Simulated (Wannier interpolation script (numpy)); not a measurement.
# How TaRu turns charge current into spin current

TaRu, cubic, space group Pm3̄m (No. 221); a = 3.187 Å. The run is a PBE calculation with spin–orbit coupling in the unnamed code; Wannier functions (4 × 4 × 4 k-points) carry it to the 80 × 80 × 80 points of the sum, with Fermi occupations at 200 K. σ^z_xy is the flow along x of spin along z, driven by a field along y. Values are in (ħ/e) S/cm and double in the other common unit, ħ/2e. In this cubic crystal one number holds for every such set of perpendicular axes, up to the sign.

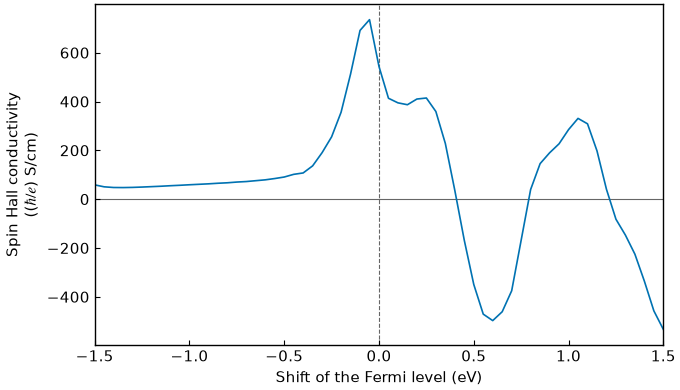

At the Fermi level the spin Hall conductivity is 543 (ħ/e) S/cm. It is sensitive to the filling: within 0.1 eV to either side it ranges from 394 to 735 (ħ/e) S/cm. The curve crosses zero at about +0.40, +0.80 and +1.20 eV. Quantum ESPRESSO, with its own potentials, gives 624 (ħ/e) S/cm for the same cell, so the digits say more than the method can. Small kinks in the curve can come from the finite mesh. Shifting the Fermi level leaves the bands as they are, which real doping does only roughly. This is the intrinsic part alone; skew scattering and side jump are left out. Whether TaRu has this structure at room temperature isn't tested here.

Measured cost: 47 s on 2 threads of Intel Xeon 6975P-C (Granite Rapids), shared host (Wannier interpolation script, sums over meshes up to 80×80×80, PBE, spin-orbit, TaRu, 2 atoms, k-mesh 4×4×4, cutoff 910 eV). The earlier runs whose files it reads are not counted.
